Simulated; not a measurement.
# InSe monolayer compressed by 4 %: simulated valence spectra at two photon energies

InSe monolayer compressed by 4 %, a = 3.840 Å in the plane. Computed with PBEsol (a plane-wave cutoff of 420 eV and 12 × 12 × 1 k-points). Each shell's density of states is weighted with its atomic cross section and its angular factor (unpolarised light, analyser at 90°) and broadened (Gaussian of 0.3 eV, Lorentzian of 0.2 eV). Atoms further below the surface count less.

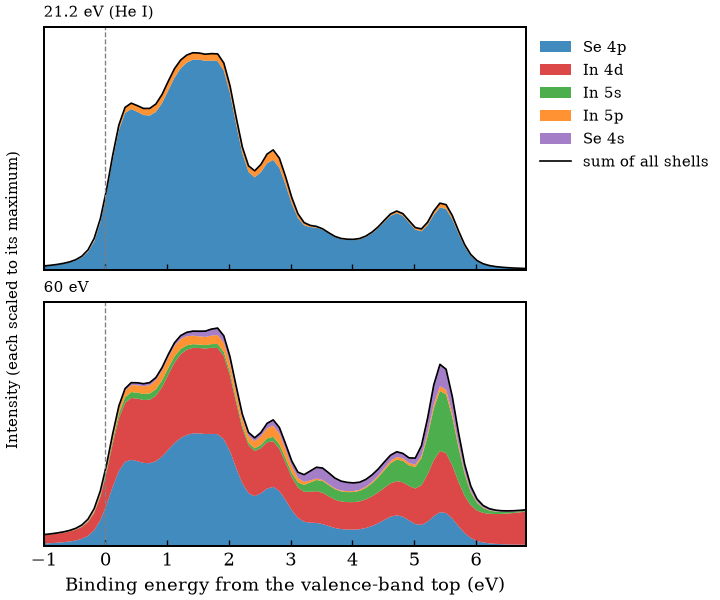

At 21.2 eV the plotted intensity is almost purely Se 4p (96 %). At 60 eV the plotted intensity is a mix of In 4d (41 %) and Se 4p (40 %). The share of In 4d grows the most on going to the higher photon energy. Another strong line lies outside the plot: In 4d at 13.6 eV (with 60 eV photons). Measured levels of such inner shells lie deeper. Spin–orbit coupling, left out here, splits the In 4d line. With the lifetime broadening chosen here, its tail reaches into the plot and counts in the shares.

The levels are Kohn–Sham ones, so measured peaks can lie elsewhere, and satellites and background are missing. Spin–orbit coupling is left out; with Se and In it would split and shift some states.

The run (SCF, states at listed k-points and DOS, PBEsol, InSe, 4 atoms, k-mesh 12×12×1, cutoff 420 eV) took 13 s on 4 threads of Arm Neoverse V2, shared host.
